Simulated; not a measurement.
# Effective band structure of ZrIr₃

ZrIr₃ (space group Pm3̄m, No. 221), with a = 3.940 Å. The primitive cell is four times as large as that of a simpler lattice with one atom a cell, if the elements that take turns on its sites are counted as one. The map shows how much of each wave vector k of the small cell the states hold. For this picture levels are drawn 200 meV wide (full width at half height); dark means much weight. Computed with LDA (a plane-wave cutoff of 420 eV and 8 × 8 × 8 k-points). Zero is the Fermi level. Labels are those of the small cell's zone, taken as ideal.

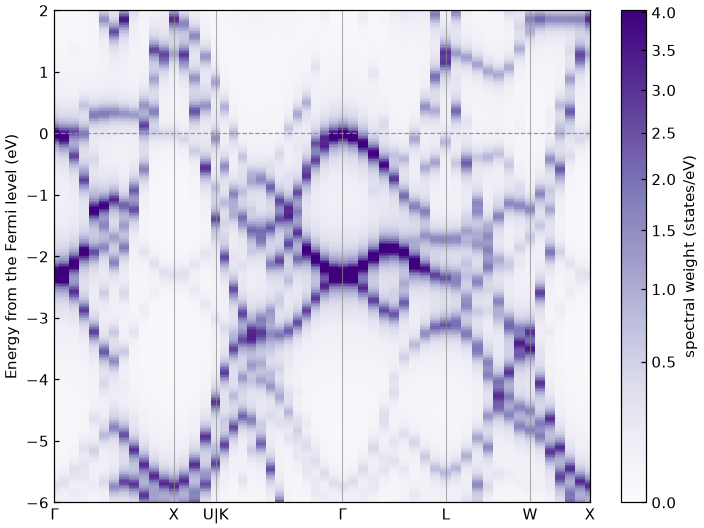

Between −5.0 eV and the Fermi level, 45 % of the weight lies in levels that hold at least 0.8 of a state (levels at one energy counted together), and 33 % in levels under half. Parts of the simple lattice's bands survive, others are split by the order. Deeper bands aren't counted, and may be mixed less or more.

At this cell the functional itself gives a pressure of −7 GPa. Spin–orbit coupling is left out; with Ir it would split and shift some states.

Run time: 3.3 s on 4 threads of Intel Xeon Platinum 8559C (Emerald Rapids), shared host (SCF, states at listed k-points, bands and DOS, LDA, ZrIr3, 4 atoms, k-mesh 8×8×8, cutoff 420 eV, dense mesh 12×12×12).
